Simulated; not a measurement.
# Si on the Cd site in CdS: how the atoms around it move

Si on the Cd site in CdS, a crystal with space group F4̄3m: neutral, in a supercell of 54 atoms whose total spin moment was set to 2 μB. The atoms were relaxed with r²SCAN.

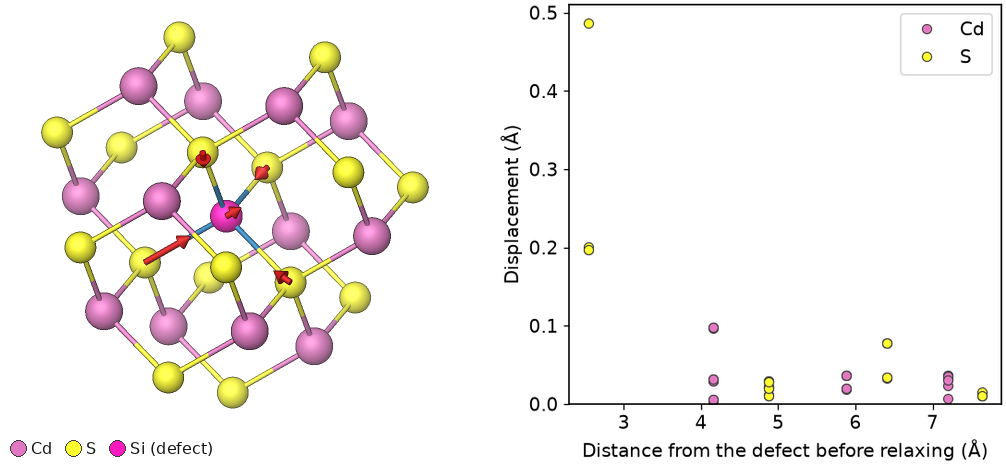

Left: the surroundings of the defect before relaxing, with arrows 3 times as long as the displacements. Right: how far each other atom moves.

The nearest neighbours of the Si atom are four S. Their distance from it shrinks from 2.55 to 2.28 Å on average. They don't all do so alike: afterwards they lie between 2.22 and 2.31 Å away. Si itself leaves the site's centre by 0.16 Å. The largest displacement of another atom is 0.49 Å; beyond 6.2 Å, half the shortest distance between a defect and its periodic image, no atom moves by more than 0.08 Å.

Run time: 11 min on 4 threads of Arm Neoverse V2, shared host (relaxation of atoms, r2SCAN, spin-polarised, Cd26SiS27, 54 atoms, k-mesh 1×1×1, cutoff 500 eV).
